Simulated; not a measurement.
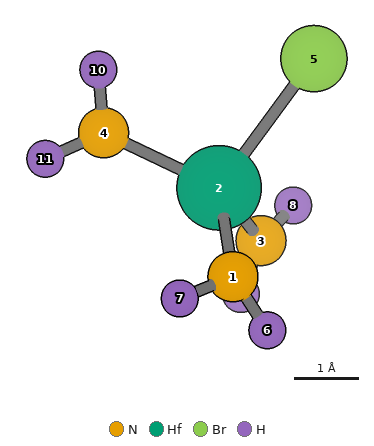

Figure 1. The starting structure (ball-and-stick view, seen at a tilt; atoms are numbered from 1 in the order of the input). Sticks mark near contacts. Bond lengths as drawn: Br–Hf 2.52 Å, Hf–N 2.02 to 2.03 Å and H–N 1.02 Å.

# Run report: HfN₃H₆Br, geometry relaxation (part 1 of 2)

System: HfN₃H₆Br, SMILES [NH2][Hf]([NH2])([NH2])[Br].
Method: RKS PBE0-D4/def2-TZVP.

The geometry: GFN2-xTB start. Figures and captions count atoms from 1; the log counts them from 0 in places.

## The input
```yaml
crystal:
  periodic: [false, false, false]
  atoms:
    - {symbol: N, position_ang: [-1.581840, 1.067650, 0.322460]}
    - {symbol: Hf, position_ang: [-0.013880, -0.038270, -0.347680]}
    - {symbol: N, position_ang: [1.661670, 1.065950, -0.071670]}
    - {symbol: N, position_ang: [-0.239650, -1.930560, 0.324810]}
    - {symbol: Br, position_ang: [0.122920, -0.449770, -2.829780]}
    - {symbol: H, position_ang: [-1.419440, 2.052290, 0.541660]}
    - {symbol: H, position_ang: [-2.129450, 0.712880, 1.107950]}
    - {symbol: H, position_ang: [2.426130, 1.046350, -0.747520]}
    - {symbol: H, position_ang: [2.050330, 1.459140, 0.782590]}
    - {symbol: H, position_ang: [-0.382510, -2.702480, -0.326890]}
    - {symbol: H, position_ang: [-0.494280, -2.283190, 1.244070]}
basis:
  gaussian: {orbitals: def2-TZVP}
hamiltonian: {xc: pbe0, dispersion: d4}
relax: {f_tol: 0.005, max_steps: 150}
```

Command:
```bash
dft run in.yaml --threads 4 --pin off --events-out ev --progress --plain --max-ram 11315MiB
```

## Log
```
Functional definition: PBE0
  name "PBE0"
  cite "Adamo & Barone, J. Chem. Phys. 110, 6158 (1999) doi:10.1063/1.478522"
  cite "Perdew, Burke & Ernzerhof, Phys. Rev. Lett. 77, 3865 (1996) doi:10.1103/PhysRevLett.77.3865"
  parent pbe
  parameter a = 0.25
  parameter kappa = 0.804
  parameter beta = 0.06672455060314922
  exchange = (1 - a)*pbe_x(kappa = kappa, mu = beta*pi^2/3) + a*exact_x
  correlation = pbe_c(beta = beta)
1535 factors; their error is unknown
mean field evaluation 1: about -75893.3364 eV, gradient 1.1e2 eV
mean field evaluation 2: about -75845.8529 eV, gradient 1.7e2 eV
mean field evaluation 4: about -75913.6984 eV, gradient 1.1e1 eV
mean field evaluation 8: about -75914.0475 eV, gradient 2.9e-1 eV
mean field evaluation 16: about -75914.4935 eV, gradient 4.3e-3 eV
mean field -75914.49348021 eV, -2789.8061787059 hartree, gradient 1.3e-5 eV, S^2 0.000000; 0 other end points of the search recorded, 0 dependent functions left out
the calculation of the forces begins
reference -75914.49351359 eV, -2789.8061799326 hartree; 37, 37 occupied and 180, 180 virtual orbitals, 1535 factors
relax step   1: F+E_penalty+E_count = -75914.70246047 eV  Δ(F+E_penalty+E_count) = +0.000e0 eV  max|allowed force component| = 1.116e0 eV/Å  Δτ_max = 0.0000 Å  (32 SCF iters, accepted)
these checks for a lower state are left out or cut short: starts, cluster_reference, orbital_swaps, neighbouring_geometries, increment
1535 factors; their error is unknown
mean field -75914.69525204 eV, -2789.8135936837 hartree, gradient 9.8e-6 eV, S^2 0.000000; 0 other end points of the search recorded, 0 dependent functions left out
the calculation of the forces begins
reference -75914.69528599 eV, -2789.8135949317 hartree; 37, 37 occupied and 180, 180 virtual orbitals, 1535 factors
relax step   2: F+E_penalty+E_count = -75914.89833995 eV  Δ(F+E_penalty+E_count) = -1.959e-1 eV  max|allowed force component| = 8.750e-1 eV/Å  Δτ_max = 0.1929 Å  (36 SCF iters, accepted)
these checks for a lower state are left out or cut short: starts, cluster_reference, orbital_swaps, neighbouring_geometries, increment
1535 factors; their error is unknown
mean field evaluation 32: about -75914.2994 eV, gradient 6.3e-1 eV
mean field -75914.74985720 eV, -2789.8156003866 hartree, gradient 6.1e-6 eV, S^2 0.000000; 0 other end points of the search recorded, 0 dependent functions left out
the calculation of the forces begins
reference -75914.74989119 eV, -2789.8156016357 hartree; 37, 37 occupied and 180, 180 virtual orbitals, 1535 factors
relax step   3: F+E_penalty+E_count = -75914.95391888 eV  Δ(F+E_penalty+E_count) = -5.558e-2 eV  max|allowed force component| = 1.141e0 eV/Å  Δτ_max = 0.1945 Å  (36 SCF iters, accepted)
these checks for a lower state are left out or cut short: starts, cluster_reference, orbital_swaps, neighbouring_geometries, increment
1535 factors; their error is unknown
mean field -75914.81840069 eV, -2789.8181193134 hartree, gradient 6.4e-6 eV, S^2 0.000000; 0 other end points of the search recorded, 0 dependent functions left out
the calculation of the forces begins
reference -75914.81843451 eV, -2789.8181205563 hartree; 37, 37 occupied and 180, 180 virtual orbitals, 1535 factors
relax step   4: F+E_penalty+E_count = -75915.02400786 eV  Δ(F+E_penalty+E_count) = -7.009e-2 eV  max|allowed force component| = 1.774e-1 eV/Å  Δτ_max = 0.1998 Å  (37 SCF iters, accepted)
these checks for a lower state are left out or cut short: starts, cluster_reference, orbital_swaps, neighbouring_geometries, increment
1535 factors; their error is unknown
mean field -75914.84466714 eV, -2789.8190845874 hartree, gradient 6.0e-6 eV, S^2 0.000000; 0 other end points of the search recorded, 0 dependent functions left out
the calculation of the forces begins
reference -75914.84470096 eV, -2789.8190858304 hartree; 37, 37 occupied and 180, 180 virtual orbitals, 1535 factors
relax step   5: F+E_penalty+E_count = -75915.05104224 eV  Δ(F+E_penalty+E_count) = -2.703e-2 eV  max|allowed force component| = 3.161e-1 eV/Å  Δτ_max = 0.1251 Å  (36 SCF iters, accepted)
these checks for a lower state are left out or cut short: starts, cluster_reference, orbital_swaps, neighbouring_geometries, increment
1535 factors; their error is unknown
mean field -75914.85724954 eV, -2789.8195469820 hartree, gradient 6.1e-6 eV, S^2 0.000000; 0 other end points of the search recorded, 0 dependent functions left out
the calculation of the forces begins
reference -75914.85728347 eV, -2789.8195482289 hartree; 37, 37 occupied and 180, 180 virtual orbitals, 1535 factors
relax step   6: F+E_penalty+E_count = -75915.06253392 eV  Δ(F+E_penalty+E_count) = -1.149e-2 eV  max|allowed force component| = 7.766e-1 eV/Å  Δτ_max = 0.1994 Å  (37 SCF iters, accepted)
these checks for a lower state are left out or cut short: starts, cluster_reference, orbital_swaps, neighbouring_geometries, increment
1535 factors; their error is unknown
mean field evaluation 64: about -75914.4605 eV, gradient 1.1e0 eV
mean field -75914.92171668 eV, -2789.8219161059 hartree, gradient 6.6e-6 eV, S^2 0.000000; 0 other end points of the search recorded, 0 dependent functions left out
the calculation of the forces begins
reference -75914.92175054 eV, -2789.8219173503 hartree; 37, 37 occupied and 180, 180 virtual orbitals, 1535 factors
relax step   7: F+E_penalty+E_count = -75915.12746752 eV  Δ(F+E_penalty+E_count) = -6.493e-2 eV  max|allowed force component| = 1.335e-1 eV/Å  Δτ_max = 0.1999 Å  (35 SCF iters, accepted)
these checks for a lower state are left out or cut short: starts, cluster_reference, orbital_swaps, neighbouring_geometries, increment
1535 factors; their error is unknown
mean field -75914.92736883 eV, -2789.8221238185 hartree, gradient 6.0e-6 eV, S^2 0.000000; 0 other end points of the search recorded, 0 dependent functions left out
the calculation of the forces begins
reference -75914.92740269 eV, -2789.8221250630 hartree; 37, 37 occupied and 180, 180 virtual orbitals, 1535 factors
relax step   8: F+E_penalty+E_count = -75915.13297449 eV  Δ(F+E_penalty+E_count) = -5.507e-3 eV  max|allowed force component| = 2.475e-1 eV/Å  Δτ_max = 0.1998 Å  (36 SCF iters, accepted)
these checks for a lower state are left out or cut short: starts, cluster_reference, orbital_swaps, neighbouring_geometries, increment
1535 factors; their error is unknown
mean field -75914.93393066 eV, -2789.8223649615 hartree, gradient 2.1e-5 eV, S^2 0.000000; 0 other end points of the search recorded, 0 dependent functions left out
the calculation of the forces begins
reference -75914.93396457 eV, -2789.8223662076 hartree; 37, 37 occupied and 180, 180 virtual orbitals, 1535 factors
relax step   9: F+E_penalty+E_count = -75915.13960353 eV  Δ(F+E_penalty+E_count) = -6.629e-3 eV  max|allowed force component| = 1.355e-2 eV/Å  Δτ_max = 0.0847 Å  (31 SCF iters, accepted)
these checks for a lower state are left out or cut short: starts, cluster_reference, orbital_swaps, neighbouring_geometries, increment
1535 factors; their error is unknown
mean field -75914.93402583 eV, -2789.8223684588 hartree, gradient 5.9e-6 eV, S^2 0.000000; 0 other end points of the search recorded, 0 dependent functions left out
the calculation of the forces begins
reference -75914.93405974 eV, -2789.8223697049 hartree; 37, 37 occupied and 180, 180 virtual orbitals, 1535 factors
relax step  10: F+E_penalty+E_count = -75915.13974397 eV  Δ(F+E_penalty+E_count) = -1.404e-4 eV  max|allowed force component| = 1.117e-2 eV/Å  Δτ_max = 0.0162 Å  (34 SCF iters, accepted)
these checks for a lower state are left out or cut short: starts, cluster_reference, orbital_swaps, neighbouring_geometries, increment
1535 factors; their error is unknown
mean field evaluation 96: about -75914.9340 eV, gradient 1.7e-4 eV
mean field -75914.93403097 eV, -2789.8223686476 hartree, gradient 5.9e-6 eV, S^2 0.000000; 0 other end points of the search recorded, 0 dependent functions left out
the calculation of the forces begins
reference -75914.93406487 eV, -2789.8223698936 hartree; 37, 37 occupied and 180, 180 virtual orbitals, 1535 factors
relax step  11: F+E_penalty+E_count = -75915.13976080 eV  Δ(F+E_penalty+E_count) = -1.683e-5 eV  max|allowed force component| = 2.041e-3 eV/Å  Δτ_max = 0.0033 Å  (35 SCF iters, accepted)
```

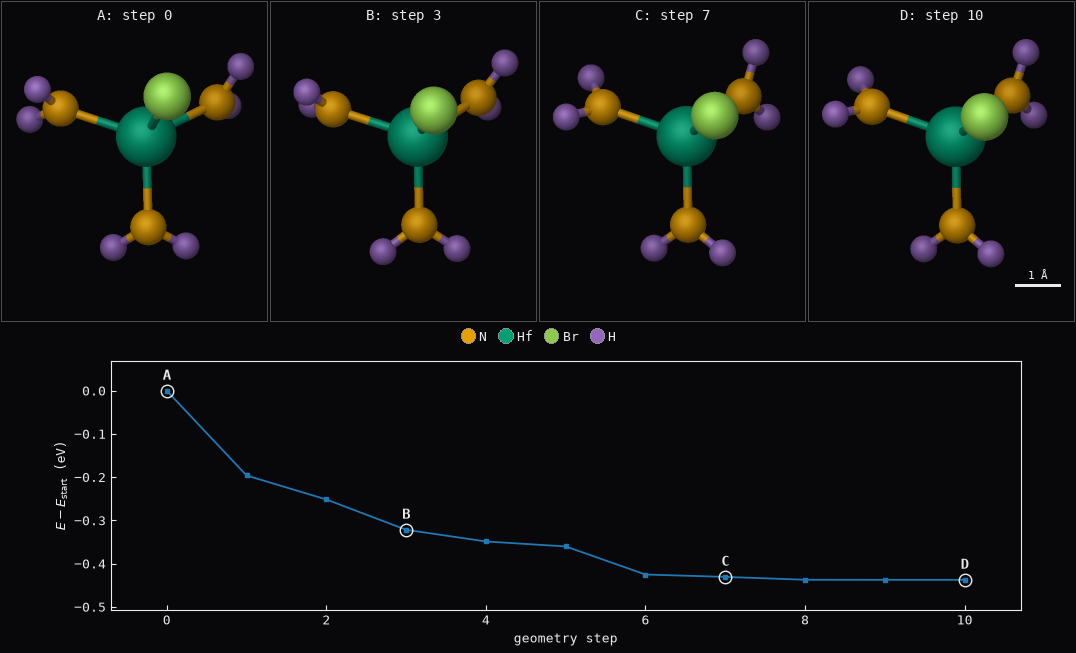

Figure 2. Frames of the relaxation (ball-and-stick view, seen at a tilt) above the curves, on which the letters mark them (the first geometry is step 0 here and step 1 in the log).

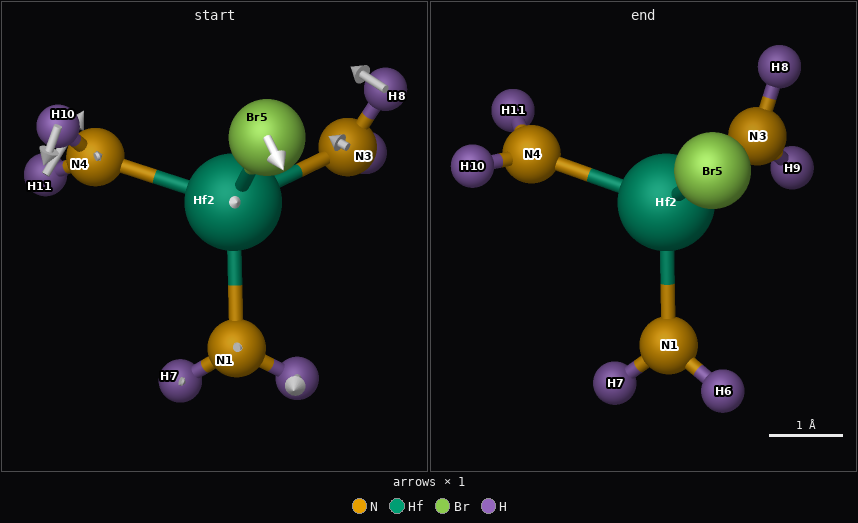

Figure 3. Before (left) and after (right) the relaxation, at one scale (ball-and-stick view, seen at a tilt). The white arrows give the displacements, at true length. After 10 geometry steps the energy has fallen by 0.437 eV. Largest force component: 1.1 eV/Å at the start, 0.002 eV/Å at the end. H11 moves most after the best rigid fit: 1.04 Å. By element the largest moves are H 1.04 Å, Br 0.57 Å, N 0.34 Å, Hf 0.15 Å. Among the contacts that change: Hf2–Br5 2.520 → 2.549 Å, N1–H6 1.022 → 1.011 Å. Among the angles that change: N3–Hf2–N4 123.9° → 106.8°, N3–Hf2–Br5 100.3° → 112.0°, Hf2–N1–H7 118.6° → 126.2°. (Atoms are counted from 1 in the order of the input.)

```
1535 factors; their error is unknown
mean field -75914.93403097 eV, -2789.8223686476 hartree, gradient 5.9e-6 eV, S^2 0.000000; 1 other end points of the search recorded, 0 dependent functions left out
the calculation of the forces begins
reference -75914.93406487 eV, -2789.8223698936 hartree; 37, 37 occupied and 180, 180 virtual orbitals, 1535 factors
Total energy: -75915.13979471 eV, -2789.8299303256 hartree
Atom 0 at    -1.512686     1.085147     0.357104 Å, force     0.001110    -0.001332    -0.000324 eV/Å
Atom 1 at    -0.036704    -0.010757    -0.491000 Å, force     0.001306     0.000347     0.001944 eV/Å
Atom 2 at     1.716264     0.795159     0.122443 Å, force    -0.002041    -0.000452    -0.000077 eV/Å
Atom 3 at    -0.144273    -1.863022     0.319092 Å, force    -0.000019     0.001299    -0.000232 eV/Å
Atom 4 at    -0.225309    -0.066137    -3.032824 Å, force    -0.000483     0.000003    -0.000560 eV/Å
Atom 5 at    -1.801221     2.002861     0.044812 Å, force    -0.000451     0.000053    -0.000215 eV/Å
Atom 6 at    -2.125087     0.785279     1.101646 Å, force    -0.000239     0.000609    -0.000179 eV/Å
Atom 7 at     2.623721     0.556478    -0.255084 Å, force     0.000274    -0.000058    -0.000069 eV/Å
Atom 8 at     1.826508     1.543553     0.791051 Å, force     0.000688     0.000270     0.000027 eV/Å
Atom 9 at    -0.832475    -2.561391     0.070807 Å, force     0.000037    -0.000342    -0.000044 eV/Å
Atom 10 at     0.511261    -2.267181     0.971952 Å, force    -0.000181    -0.000396    -0.000271 eV/Å
Dipole moment:     0.047805     0.014161     0.644860 e Å
```

Timing: the PBE0-D4/def2-TZVP relaxation behind this (11 atoms in its input) needed 43 s of wall time on 4 threads of Intel Xeon Platinum 8375C. The host was shared, and the program was a development build.
